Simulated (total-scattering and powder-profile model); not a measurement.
# Li₄Ca₂MgSi₂N₆: the same powder, randomly packed and textured

Li₄Ca₂MgSi₂N₆ (space group C2/m, No. 12), with a = 5.928 Å, b = 9.826 Å, c = 5.643 Å and β = 94.9° (computed by DFT). The lines were simulated for Cu Kα₁ and Kα₂ radiation, once for crystallites that point in all directions alike and once for a sample with a preferred orientation. Lines that stand closer than their width are drawn as one, and each pattern is scaled to its own strongest.

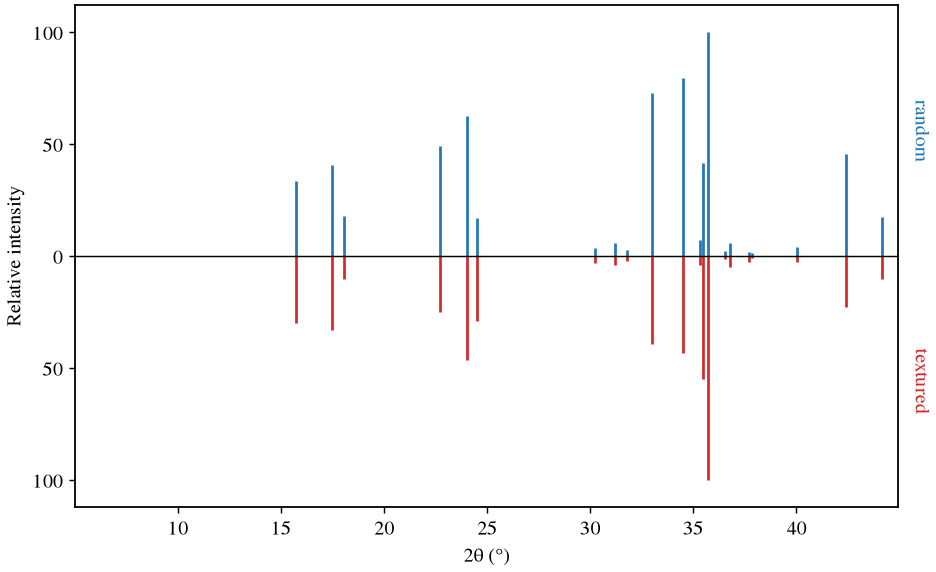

(131̄) at 34.5° changes most, from 80 % to 43 % of the strongest peak. The texture follows the March–Dollase function with parameter 0.7, under 1: crystallites lie mostly with (111) planes parallel to the sample's surface, as plates do, and reflections of planes near to them gain. The run says nothing on whether this crystal structure is the stable one.
